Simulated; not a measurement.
# Atoms in MgO

MgO in the cubic space group Fm3̄m, a = 4.214 Å. This is the relaxed structure, by PBEsol.

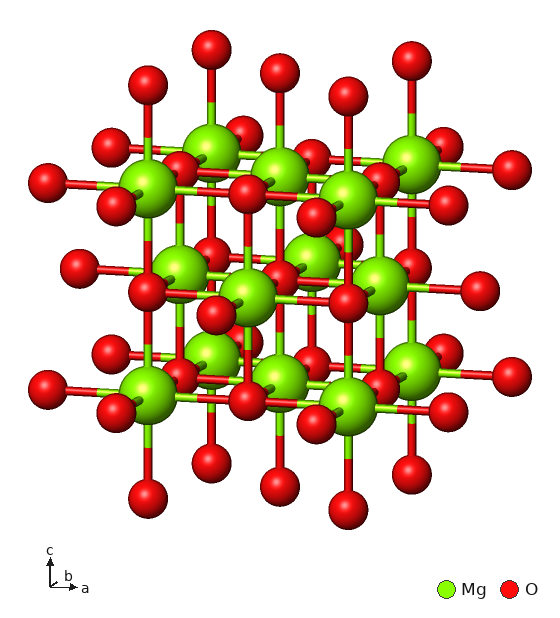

Atoms beyond the cell are drawn where they complete the neighbours of those inside.

## Exercises

1. How many O atoms surround each Mg, and how are they arranged?
2. And seen from O: to which atoms is it bound?
3. Which formula do these two numbers give?

## Answers

1. Six O, at the corners of a regular octahedron, 2.11 Å away.
2. To six Mg.
3. Each Mg has 6 bonds to O and each O has 6 to Mg, so there is 6/6 = 1 O for each Mg: MgO.

Cost of the run (cell relaxation, PBEsol, MgO, 2 atoms, k-mesh 11×11×11, cutoff 420 eV): 5.1 s of wall time on 1 thread of Arm Neoverse V2, shared host.
